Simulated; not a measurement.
Run report: FeCo₃ (charge −6), single-point calculation

FeCo₃ (P-6m2, 4 atoms in the cell, total charge −6), computed with DFT, r2SCAN, plane waves, PAW, spin-polarised.

The structure was made by a generator, so it may or may not be a known phase. Some settings of this run were made unusual or wrong on purpose. Figures and captions count atoms from 1; the log counts them from 0 in places.

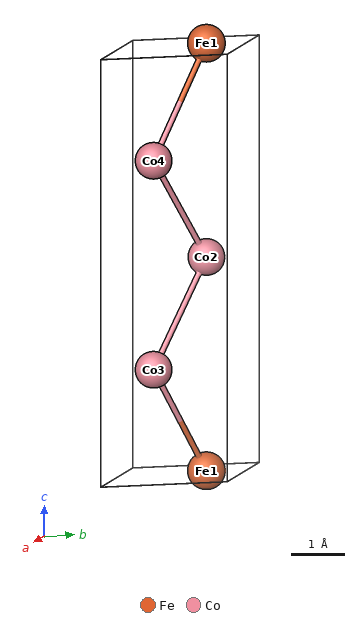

Fig. 1: The input geometry (ball-and-stick view of the cell of the calculation, seen slightly off an axis; atoms are numbered from 1 in the order of the input). Near neighbours in the crystal (not all of them lie inside the picture): Fe has 6 Co at 2.55 Å and 6 Fe at 2.50 Å; Co has 12 Co at 2.47 to 2.50 Å; Co has 9 Co at 2.47 to 2.50 Å and 3 Fe at 2.55 Å.

## Outcome

```json
{"quantity": "outcome", "value": "converged"}
{"quantity": "space group (tolerance 0.01 Å)", "value": "P-6m2 (187)"}
{"quantity": "electrons treated", "value": "73"}
{"quantity": "free energy", "value": "−19762.4907 eV"}
{"quantity": "Fermi energy", "value": "20.702 eV"}
{"quantity": "gap on the k-point mesh", "value": "none (metallic)"}
{"quantity": "net moment of the cell", "value": "2.79 μB"}
{"quantity": "integrated absolute moment", "value": "3.22 μB"}
{"quantity": "pressure", "value": "−122.64 GPa"}
{"quantity": "largest force (length of the vector)", "value": "0.910 eV/Å"}
{"quantity": "hardware", "value": "4 threads of Intel Xeon @ 2.70GHz, 189 GiB of memory available, shared host"}
{"quantity": "wall time", "value": "3.3 min (CPU time 12 min)"}
{"quantity": "peak memory", "value": "1.3 GiB"}
```

## What went wrong

The input was spoiled on purpose: a charge that the system can't hold (`total_charge`). The cell cannot bind or give up so many electrons; the background charge dominates. The run converged all the same; its numbers are those of the faulty input and shouldn't be used. The program warns: the state was not tested for a lower one.

## The input
```yaml
crystal:
  lattice:
    - [2.4964268237, 0.0, 0.0]
    - [-1.2482134118, 2.161969048, 0.0]
    - [0.0, 0.0, 8.2174875736]
  atoms:
    - { symbol: Fe, position: [0.3333333333, 0.6666666667, 0.0], spin: 4.0 }
    - { symbol: Co, position: [0.3333333333, 0.6666666667, 0.5], spin: 3.0 }
    - { symbol: Co, position: [0.6666666667, 0.3333333333, 0.2555857442], spin: 3.0 }
    - { symbol: Co, position: [0.6666666667, 0.3333333333, 0.7444142558], spin: 3.0 }
basis:
  ecutwfc: 500
kpoints:
  mp_grid: { grid: [24, 24, 6] }
hamiltonian:
  xc: r2scan
scf:
  occupations: { method: gaussian, width: 0.1 }
  max_iter: 50
output:
  forces: true
  eigenvalues: true
  stress: true
magnetization:
  spin_polarized: true
total_charge: -6
```

Run as:
```bash
dft run input.yaml --threads 4 --pin off --max-ram 8192MiB --backend cpu --events-out ev --progress --plain --runs-dir out
```

## The program's output
```
Engine: dft, x86_64-unknown-linux-gnu
Pseudopotentials: kind: paw
Pseudopotential: Fe, paw, valence charge 16, recommended cutoff 500 eV (meta_gga), Fe.paw
Pseudopotential: Co, paw, valence charge 17, recommended cutoff 500 eV (meta_gga), Co.paw
Functional definition: r2SCAN
  parameter k0 = 0.174
  parameter k1 = 0.065
  parameter a1 = 4.9479
  exchange = r2scan_x(k0 = k0, k1 = k1, a1 = a1)
  correlation = r2scan_c
Crystal: 4 atoms, lattice volume = 44.351 Å³
Basis set: ecut = 500 eV, 1151 PW (Γ), exchange–correlation on 80×80×240 points (64 copies of the dense FFT grid, shifted against one another)
Bands: 52, of which v1, the nominal top of the filled ones, is band 37 counted from 1 (36 counted from 0)
Symmetry: 12 space group operations
Space group: P-6m2 (ITA 187), of the structure as read, at distance tolerance 3.5e-5 Å
Magnetic group: BNS 187.209 (UNI 1439), of the structure as read, at distance tolerance 3.5e-5 Å
k-points: 244 of 3456 (time reversal used)
Non-local potential: Fe, projectors of the file, l = 0: 3, l = 1: 2, l = 2: 3, l = 3: 1
Non-local potential: Co, projectors of the file, l = 0: 3, l = 1: 2, l = 2: 3, l = 3: 1
PAW form: soft (Blöchl's): semilocal exchange-correlation on the pseudo side does not see the compensation charge
PAW frozen core: Fe, regenerated for the run's functional (the file was generated under x = pbe(κ = 0.804, μ = 0.2195149727645171), c = pbe(β = 0.06672455060314922))
PAW frozen core: Co, regenerated for the run's functional (the file was generated under x = pbe(κ = 0.804, μ = 0.2195149727645171), c = pbe(β = 0.06672455060314922))
PAW one-centre angular grid: Fe, 590 points (default); XC on 160 Gauss nodes
PAW one-centre angular grid: Co, 590 points (default); XC on 160 Gauss nodes
Initial density: superposition of atomic densities (chi_scale 0.1, normalization cell)
Starting moments: Σ|m| = 13 μB on 4 of 4 sites
Initial wavefunctions: pseudopotential atomic-orbital guess
Functional: x = r2scan, c = r2scan; τ floored in thin density (d = 2e-4 eV/Å³)
SCF iter   1: F=—  HF=-19883.185519 eV  |F-HF|=—  |Δ(HF+E_count)|=         —  Δρ=8.63e-1 (↑8.63e-1 ↓5.37e-1)  dr2=5.48e2  dr2_τ=1.48e0  dr2_m=1.31e1  M=7.248 μB ∫|m|=7.551 μB  β_m=0.68  ethr=3.10e-3  ⟨swp⟩=10.0  Hψ=131211  notcnv=0  defer=55
Mixer restart at iter 1: flushing history
preconditioner: auto → Kerker (q_TF=auto, 2.965 Å⁻¹)  [metal: Δε(μ)=0.003 eV  Ē_g=15.518 eV  σ=0.100 eV  W_gap=0.01  n_scr=12 (ndim 8)  ℏωp=35.7 eV  f_vac=0.000  D(μ)=2.59/eV (n_scr^D=26)]
spin=Collinear: Kerker preconditioning applied to the charge; magnetization (m = ρ↑ − ρ↓) channel mixes plain (no charge-response kernel on spin).
SCF iter   2: F=—  HF=-19741.063125 eV  |F-HF|=—  |Δ(HF+E_count)|=    1.42e2  Δρ=2.46e-1 (↑2.33e-1 ↓2.46e-1)  dr2=8.85e1  dr2_τ=4.97e0  dr2_m=5.43e-1  M=7.291 μB ∫|m|=8.312 μB  β_m=1.00  ethr=3.10e-3  ⟨swp⟩=4.5  Hψ=74951  notcnv=0  defer=2740  κ⁻¹=1.0e0(r=1)
SCF iter   3: F=—  HF=-19741.637816 eV  |F-HF|=—  |Δ(HF+E_count)|=   5.75e-1  Δρ=8.67e-2 (↑5.99e-2 ↓8.67e-2)  dr2=1.02e1  dr2_τ=1.48e-1  dr2_m=8.05e-1  M=6.539 μB ∫|m|=7.807 μB  β_m=1.00  ethr=3.10e-3  ⟨swp⟩=3.9  Hψ=64261  notcnv=0  defer=2831  κ⁻¹=5.9e-2(r=2)
SCF iter   4: F=—  HF=-19747.323795 eV  |F-HF|=—  |Δ(HF+E_count)|=    5.69e0  Δρ=7.78e-2 (↑4.10e-2 ↓7.78e-2)  dr2=7.17e0  dr2_τ=8.33e-2  dr2_m=4.03e-1  M=6.061 μB ∫|m|=7.200 μB  β_m=1.00  ethr=3.10e-3  ⟨swp⟩=3.0  Hψ=46567  notcnv=0  defer=3033  κ⁻¹=1.2e-3(r=3)
SCF iter   5: F=—  HF=-19762.870960 eV  |F-HF|=—  |Δ(HF+E_count)|=    1.55e1  Δρ=5.21e-2 (↑4.33e-2 ↓5.21e-2)  dr2=2.91e0  dr2_τ=6.36e-3  dr2_m=1.92e-2  M=4.260 μB ∫|m|=5.054 μB  β_m=1.00  ethr=3.10e-3  ⟨swp⟩=3.7  Hψ=63195  notcnv=0  defer=3031  κ⁻¹=4.3e-4(r=4)
SCF iter   6: F=—  HF=-19762.490441 eV  |F-HF|=—  |Δ(HF+E_count)|=   3.81e-1  Δρ=3.00e-2 (↑2.93e-2 ↓3.00e-2)  dr2=1.25e0  dr2_τ=4.15e-3  dr2_m=6.07e-3  M=3.987 μB ∫|m|=4.728 μB  β_m=1.00  ethr=3.10e-3  ⟨swp⟩=2.1  Hψ=33412  notcnv=0  defer=3080  κ⁻¹=1.6e-4(r=5)
SCF iter   7: F=—  HF=-19762.299940 eV  |F-HF|=—  |Δ(HF+E_count)|=         —  Δρ=3.88e-2 (↑2.97e-2 ↓3.88e-2)  dr2=2.00e-1  dr2_τ=5.25e-3  dr2_m=4.37e-1  M=3.450 μB ∫|m|=4.123 μB  β_m=1.00  ethr=1.71e-3  ⟨swp⟩=3.0  Hψ=42491  notcnv=0  defer=3081
Mixer restart at iter 7: flushing history
SCF iter   8: F=—  HF=-19762.285255 eV  |F-HF|=—  |Δ(HF+E_count)|=   1.47e-2  Δρ=1.81e-2 (↑8.58e-3 ↓1.81e-2)  dr2=1.73e-1  dr2_τ=1.29e-3  dr2_m=4.69e-2  M=3.274 μB ∫|m|=3.886 μB  β_m=1.00  ethr=2.74e-4  ⟨swp⟩=2.0  Hψ=33322  notcnv=0  defer=3077  κ⁻¹=1.0e0(r=1)
SCF iter   9: F=—  HF=-19762.381106 eV  |F-HF|=—  |Δ(HF+E_count)|=   9.59e-2  Δρ=1.06e-2 (↑5.37e-3 ↓1.06e-2)  dr2=1.18e-1  dr2_τ=4.49e-4  dr2_m=9.66e-3  M=3.116 μB ∫|m|=3.667 μB  β_m=1.00  ethr=2.37e-4  ⟨swp⟩=2.1  Hψ=31470  notcnv=0  defer=3086  κ⁻¹=3.7e-2(r=2)
SCF iter  10: F=—  HF=-19762.477108 eV  |F-HF|=—  |Δ(HF+E_count)|=   9.60e-2  Δρ=3.61e-3 (↑3.11e-3 ↓3.61e-3)  dr2=3.82e-2  dr2_τ=1.97e-4  dr2_m=2.62e-4  M=2.846 μB ∫|m|=3.294 μB  β_m=1.00  ethr=1.62e-4  ⟨swp⟩=2.0  Hψ=45721  notcnv=0  defer=3094  κ⁻¹=4.5e-3(r=3)
SCF iter  11: F=—  HF=-19762.486824 eV  |F-HF|=—  |Δ(HF+E_count)|=   9.72e-3  Δρ=3.55e-3 (↑3.55e-3 ↓1.93e-3)  dr2=4.02e-3  dr2_τ=1.42e-4  dr2_m=1.64e-3  M=2.860 μB ∫|m|=3.316 μB  β_m=1.00  ethr=5.23e-5  ⟨swp⟩=2.1  Hψ=43885  notcnv=0  defer=3088  κ⁻¹=1.7e-3(r=4)
SCF iter  12: F=—  HF=-19762.485676 eV  |F-HF|=—  |Δ(HF+E_count)|=   1.15e-3  Δρ=1.74e-3 (↑1.74e-3 ↓1.11e-3)  dr2=6.66e-4  dr2_τ=2.72e-5  dr2_m=4.17e-4  M=2.874 μB ∫|m|=3.335 μB  β_m=1.00  ethr=5.51e-6  ⟨swp⟩=2.0  Hψ=43808  notcnv=0  defer=3094  κ⁻¹=1.2e-3(r=5)
SCF iter  13: F=—  HF=-19762.487774 eV  |F-HF|=—  |Δ(HF+E_count)|=   2.10e-3  Δρ=1.20e-3 (↑1.20e-3 ↓8.33e-4)  dr2=4.85e-4  dr2_τ=1.23e-5  dr2_m=2.03e-4  M=2.856 μB ∫|m|=3.309 μB  β_m=1.00  ethr=9.13e-7  ⟨swp⟩=2.1  Hψ=40750  notcnv=0  defer=3094  κ⁻¹=9.3e-5(r=6)
SCF iter  14: F=—  HF=-19762.490603 eV  |F-HF|=—  |Δ(HF+E_count)|=   2.83e-3  Δρ=4.89e-4 (↑4.20e-4 ↓4.89e-4)  dr2=1.03e-4  dr2_τ=2.13e-6  dr2_m=5.19e-5  M=2.812 μB ∫|m|=3.248 μB  β_m=1.00  ethr=6.65e-7  ⟨swp⟩=2.0  Hψ=43350  notcnv=0  defer=3093  κ⁻¹=3.0e-5(r=7)
SCF iter  15: F=—  HF=-19762.490696 eV  |F-HF|=—  |Δ(HF+E_count)|=   9.26e-5  Δρ=2.35e-4 (↑2.35e-4 ↓1.85e-4)  dr2=3.38e-5  dr2_τ=4.12e-7  dr2_m=8.35e-6  M=2.799 μB ∫|m|=3.233 μB  β_m=1.00  ethr=1.41e-7  ⟨swp⟩=2.0  Hψ=42817  notcnv=0  defer=3090  κ⁻¹=6.7e-6(r=8)
SCF iter  16: F=—  HF=-19762.490713 eV  |F-HF|=—  |Δ(HF+E_count)|=   1.75e-5  Δρ=1.45e-4 (↑8.33e-5 ↓1.45e-4)  dr2=1.45e-5  dr2_τ=1.20e-7  dr2_m=8.20e-7  M=2.797 μB ∫|m|=3.230 μB  β_m=1.00  ethr=4.63e-8  ⟨swp⟩=2.0  Hψ=38917  notcnv=0  defer=3090  κ⁻¹=1.3e-5(r=8)
SCF iter  17: F=—  HF=-19762.490729 eV  |F-HF|=—  |Δ(HF+E_count)|=   1.56e-5  Δρ=1.67e-4 (↑7.27e-5 ↓1.67e-4)  dr2=8.51e-6  dr2_τ=8.54e-8  dr2_m=4.07e-6  M=2.797 μB ∫|m|=3.230 μB  β_m=1.00  ethr=1.98e-8  ⟨swp⟩=2.7  Hψ=41351  notcnv=0  defer=3090  κ⁻¹=1.2e-5(r=8)
SCF iter  18: F=—  HF=-19762.490730 eV  |F-HF|=—  |Δ(HF+E_count)|=   1.33e-6  Δρ=1.50e-4 (↑9.48e-5 ↓1.50e-4)  dr2=5.10e-6  dr2_τ=6.85e-8  dr2_m=4.96e-6  M=2.798 μB ∫|m|=3.231 μB  β_m=1.00  ethr=1.17e-8  ⟨swp⟩=2.5  Hψ=36129  notcnv=0  defer=3090  κ⁻¹=3.8e-6(r=8)
SCF iter  19: F=—  HF=-19762.490742 eV  |F-HF|=—  |Δ(HF+E_count)|=   1.23e-5  Δρ=7.49e-5 (↑5.52e-5 ↓7.49e-5)  dr2=1.10e-6  dr2_τ=1.83e-8  dr2_m=1.45e-6  M=2.794 μB ∫|m|=3.226 μB  β_m=1.00  ethr=6.98e-9  ⟨swp⟩=2.0  Hψ=43212  notcnv=0  defer=3090  κ⁻¹=2.0e-6(r=8)
SCF iter  20: F=—  HF=-19762.490745 eV  |F-HF|=—  |Δ(HF+E_count)|=   2.17e-6  Δρ=3.52e-5 (↑2.23e-5 ↓3.52e-5)  dr2=6.32e-7  dr2_τ=7.24e-9  dr2_m=1.81e-7  M=2.793 μB ∫|m|=3.225 μB  β_m=1.00  ethr=1.51e-9  ⟨swp⟩=2.0  Hψ=37026  notcnv=0  defer=3090  κ⁻¹=1.6e-5(r=8)
SCF iter  21: F=—  HF=-19762.490746 eV  |F-HF|=—  |Δ(HF+E_count)|=   1.87e-6  Δρ=1.22e-5 (↑1.22e-5 ↓1.04e-5)  dr2=9.88e-8  dr2_τ=1.90e-9  dr2_m=1.64e-8  M=2.792 μB ∫|m|=3.223 μB  β_m=1.00  ethr=8.65e-10  ⟨swp⟩=2.0  Hψ=43363  notcnv=0  defer=3090  κ⁻¹=1.6e-5(r=8)
SCF iter  22: F=—  HF=-19762.490747 eV  |F-HF|=—  |Δ(HF+E_count)|=   2.89e-7  Δρ=1.05e-5 (↑9.95e-6 ↓1.05e-5)  dr2=5.19e-8  dr2_τ=9.90e-10  dr2_m=1.66e-8  M=2.792 μB ∫|m|=3.223 μB  β_m=1.00  ethr=1.35e-10  ⟨swp⟩=2.0  Hψ=42839  notcnv=0  defer=3090  κ⁻¹=3.8e-5(r=8)
SCF iter  23: F=—  HF=-19762.490747 eV  |F-HF|=—  |Δ(HF+E_count)|=   9.39e-8  Δρ=1.14e-5 (↑1.14e-5 ↓6.74e-6)  dr2=4.73e-8  dr2_τ=6.69e-10  dr2_m=2.78e-8  M=2.792 μB ∫|m|=3.223 μB  β_m=1.00  ethr=7.11e-11  ⟨swp⟩=9.6  Hψ=132929  notcnv=0  κ⁻¹=3.7e-5(r=8)
SCF iter  24: F=—  HF=-19762.490747 eV  |F-HF|=—  |Δ(HF+E_count)|=   5.35e-8  Δρ=1.16e-5 (↑7.65e-6 ↓1.16e-5)  dr2=3.89e-8  dr2_τ=5.93e-10  dr2_m=3.03e-8  M=2.791 μB ∫|m|=3.223 μB  β_m=1.00  ethr=6.47e-11  ⟨swp⟩=3.8  Hψ=67380  notcnv=0  κ⁻¹=5.4e-4(r=8)
SCF iter  25: F=-19762.490747 eV  HF=-19762.490747 eV  |F-HF|=2.98e-8  |Δ(HF+E_count)|=   2.27e-8  Δρ=7.36e-6 (↑7.36e-6 ↓6.51e-6)  dr2=7.62e-9  dr2_τ=3.04e-10  dr2_m=1.69e-8  M=2.791 μB ∫|m|=3.222 μB  ethr=5.33e-11  ⟨swp⟩=3.1  Hψ=61028  notcnv=0
SCF 1 converged in 25 iterations: F = -19762.490747 eV  dr2 = 7.62e-9
  greatest PAW one-centre occupation: 1.011 electrons in one spin orbital (limit 2), on the Fe atom at site 0 (counted from 0), in its partial waves of l = 1
```

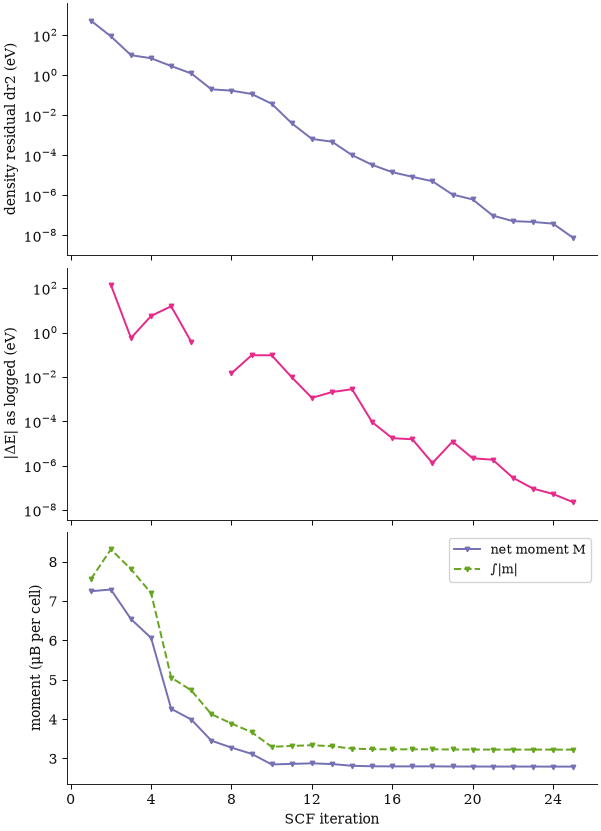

Fig. 2: Convergence of the self-consistent field: density residual dr2, size of the energy change and magnetic moment against the SCF iteration. The residual falls at every step. The net moment goes from 7.2 to 2.8 μB per cell.

```
this state was not tested for a lower state beside it, because the mixer in use, unlike msr1, does not test its closes by its own steps (another_mixer; see scf.mixing.algorithm and scf.lower_state_search)
SCF converged after 25 iterations
Magnetization: 2.7913 μB (37.8957 up, 35.1043 down)
Absolute magnetization: 3.2239 μB (∫|ρ↑−ρ↓|, with the PAW one-centre terms)
Spin contamination: 0.0713 ħ² per cell (⟨S²⟩ above its minimum at these occupations)
Per-site moments (μB) at R_I (Å): [(1.6181729865653471, 1.029776064773131), (0.31789753681236405, 1.019746262898157), (0.5212673913826733, 1.019746262898157), (0.5212673913826734, 1.0197462628981573)]
Free energy (F): -19762.490747 eV
Harris-Foulkes:  -19762.490747 eV  (|F-HF|=2.98e-8)
Internal energy: -19762.463333 eV  (E = F + TS)
E sigma→0 (E₀):  -19762.477040 eV
Entropy (-TS):   -0.027414 eV (-6.853 meV/atom)
Fermi energy:    20.702414 eV
--- Per-component energies (eV) ---
  E_band       = -836.292214
  E_kinetic    = 1854.990964
  E_local      = -10919.400933  (includes V_loc(G=0)·N_el)
  E_nonlocal   = 1749.682424
  E_hartree    = 4710.902876
  E_xc         = -646.429307
  E_vxc        = -949.451766  (∫ρ·V_xc dr)
  E_paw        = -6069.710252  (= ΣΔE_a)
  E_vpaw       = -2057.682323  (= ΣTr[D̂ρ^β])
  E_aug_tail   = 0.000372  (compensation charges beyond the density's cutoff)
  E_vtau       = 63.768887  (kinetic-family band-sum trace: ∫τ·v_τ [+ j·A + Jᵃ·Aᵃ] dr)
  E_ewald      = -10441.324383
  E_core_change = -1.175094  (= ΣΔE_core)
  E_smearing   = -0.027414  (= −TS)
  E_closure    = 0.000000  (closes the sum)
  E_deformation_potential = -169.411337  (in the stress; not in F)
  Σ components = -19762.490747   (vs F -19762.490747, Δ=0.00e0)
--- Forces (eV/Å), atoms counted from 1 ---
  atom   1  Fe     0.00000000     0.00000000     0.00000000
  atom   2  Co     0.00000000     0.00000000     0.00000000
  atom   3  Co    -0.00000000    -0.00000000    -0.91042106
  atom   4  Co    -0.00000000    -0.00000000     0.91042106
  max |Σ_I F_I| component: 2.22e-16 eV/Å
--- Stress (GPa, compression-positive) ---
     -123.267541       0.000000       0.000000
        0.000000    -123.267541       0.000000
        0.000000       0.000000    -121.370977
  P = ⅓ Tr σ = -122.6354 GPa (-1226.354 kbar)
--- Band table (eV; the first three rows and the last of 488) ---
  k-point 0 ↑: bands = ["-78.2198", "-78.2176", "-77.8930", "-70.9993", "-40.4003", "-40.3463", "-40.0884", "-40.0884", "-40.0868", "-40.0868", "-39.9162", "-39.8001", "-39.8001", "-36.0016", "-35.6533", "-35.6533", "7.4432", "9.8018", "9.9097", "13.1401", "16.1940", "16.2256", "16.5320", "17.0516", "17.0516", "17.3036", "17.3036", "17.3200", "17.4403", "17.4403", "17.8375", "17.8375", "18.2323", "18.2323", "19.0951", "19.0951", "19.2838", "19.2838", "19.7485", "19.7485", "25.2214", "32.5339", "32.7868", "38.8101", "39.5496", "39.7510", "41.8654", "42.2783", "42.8998", "42.8998", "43.9250", "43.9250"]
  k-point 1 ↑: bands = ["-78.2198", "-78.2177", "-77.8930", "-70.9993", "-40.3996", "-40.3472", "-40.0884", "-40.0884", "-40.0868", "-40.0868", "-39.9161", "-39.8001", "-39.8001", "-36.0016", "-35.6533", "-35.6533", "7.5149", "9.1642", "10.6107", "13.0224", "16.1145", "16.1998", "16.5853", "17.0467", "17.0467", "17.3029", "17.3066", "17.3066", "17.4441", "17.4441", "17.8187", "17.8187", "18.2826", "18.2826", "19.0007", "19.0007", "19.3407", "19.3407", "19.7537", "19.7537", "25.5260", "30.8632", "34.4922", "38.7479", "39.4141", "40.0270", "41.4721", "42.1077", "42.9434", "42.9434", "43.8164", "43.8164"]
  k-point 2 ↑: bands = ["-78.2198", "-78.2177", "-77.8930", "-70.9993", "-40.3981", "-40.3489", "-40.0884", "-40.0884", "-40.0868", "-40.0868", "-39.9159", "-39.8001", "-39.8001", "-36.0016", "-35.6533", "-35.6533", "7.7273", "8.5717", "11.3784", "12.6663", "16.0260", "16.0953", "16.6878", "17.0385", "17.0385", "17.2632", "17.2985", "17.2985", "17.4720", "17.4720", "17.7748", "17.7748", "18.4080", "18.4080", "18.8342", "18.8342", "19.4037", "19.4037", "19.7640", "19.7640", "26.3660", "29.1825", "36.2438", "38.5149", "39.3793", "40.4160", "40.6011", "41.6722", "43.0669", "43.0669", "43.5833", "43.5833"]
  k-point 243 ↓: bands = ["-77.3550", "-77.3499", "-77.3499", "-68.5071", "-39.5816", "-39.5755", "-39.5709", "-39.5209", "-39.5191", "-39.4754", "-39.4310", "-39.3768", "-39.3748", "-33.6189", "-33.6186", "-33.4830", "14.9913", "15.0971", "15.2367", "15.2449", "15.3304", "15.4271", "15.4538", "15.4570", "16.8110", "16.8398", "16.9490", "17.2210", "18.6142", "18.6451", "19.8614", "20.0548", "20.3892", "20.5713", "20.6491", "20.9593", "24.4193", "24.4650", "24.6637", "24.7233", "24.9832", "25.0979", "28.6424", "28.7768", "29.4776", "29.5122", "29.6112", "29.6929", "35.9263", "36.0429", "36.8258", "37.2988"]
```
